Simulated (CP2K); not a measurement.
System: Pa, space group I4/mmm (No. 139).

The given structure:
```
CELL_PARAMETERS angstrom
3.21309 0.00000 0.00000
-1.58154 2.79691 0.00000
-0.81577 -1.39845 2.77539
ATOMIC_POSITIONS crystal
Pa 0.00000 0.00000 0.00000
```

Calculation (CP2K 2026.2): DFT in Gaussian orbitals with a plane-wave density, no spin polarisation; energies at scaled volumes of the given cell, shape and fractions fixed, counted from the fit's minimum, third-order Birch-Murnaghan fit. Level: PBEsol.

k mesh 11×11×11; occupations Fermi–Dirac; smearing width 0.05 eV; potentials GTH PBE with UZH DZVP basis; density cutoff 6123 eV; program settings ngrids 5, basis sets Pa DZVP-MOLOPT-SR-GTH-q13, cutoff ry 450 Ry, rel cutoff ry 60 Ry.

Describe the result: the energy and pressure against volume. The volume takes the values 23.94, 24.44, 24.94, 25.44, 25.94, 26.44 Å³/atom.

A third-order Birch–Murnaghan fit gives V0 = 24.11 Å³/atom, B0 = 107 GPa and B′ = 4.0. The energy rises from 0.36 meV/atom at volume 23.94 Å³/atom to 64.74 meV/atom at 26.44 Å³/atom. The pressure falls from 0.70 GPa at volume 23.94 Å³/atom to −8.22 GPa at 26.44 Å³/atom, and changes sign near 24.11 Å³/atom.

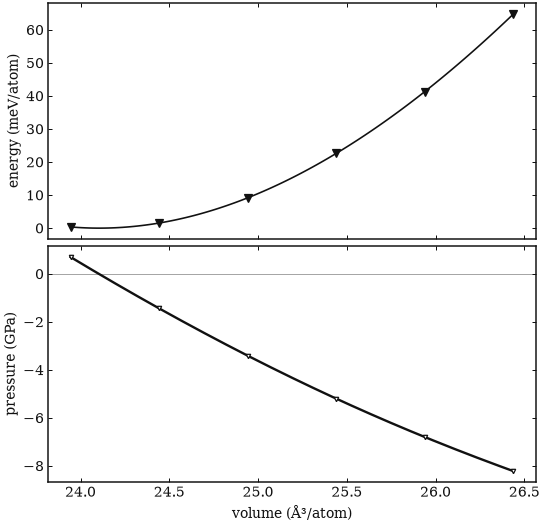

Caveats: spin-orbit coupling left out, heavy elements; shape and atomic fractions are frozen while scaling, which makes layered, chain and framework solids too stiff.

Run time: the PBEsol equation of state behind this took 36 min of wall time on 4 threads of Arm Neoverse N1. The host was shared, so the time is rough.
